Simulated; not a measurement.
# Hg₃S₂Cl₂: crystal structure

Hg₃S₂Cl₂ (space group I2₁3, No. 199); a = 8.791 Å. The picture shows the structure after relaxing cell and atoms with LDA.

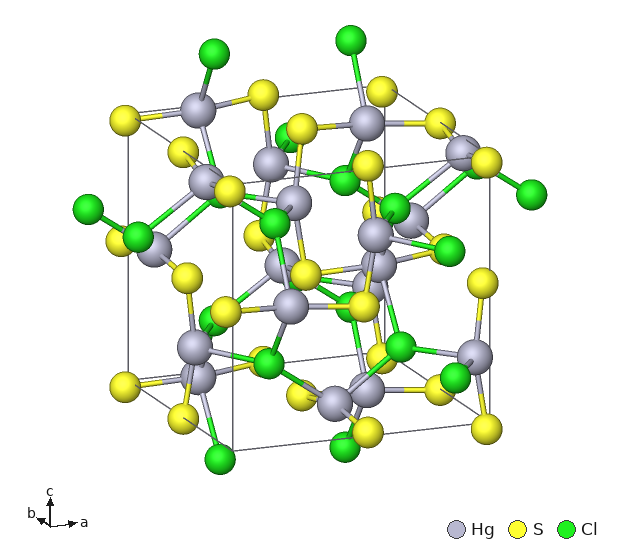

The frame is the conventional cell. Atoms beyond the cell are drawn where they complete the neighbours of those inside.

**How many Cl or S atoms surround each Hg, and how far away?** Two S and two Cl, two at 2.39 Å and two at 2.80 Å.

**And seen from S: to which atoms is it bound?** To three Hg.

**And seen from Cl: to which atoms is it bound?** To three Hg.

The structure is taken as given: this run doesn't tell whether it is the form that the compound takes at room conditions.

Run time: 39 s on 4 threads of Arm Neoverse V1, shared host (cell relaxation, LDA, Hg3S2Cl2, 14 atoms, k-mesh 4×4×4, cutoff 420 eV).
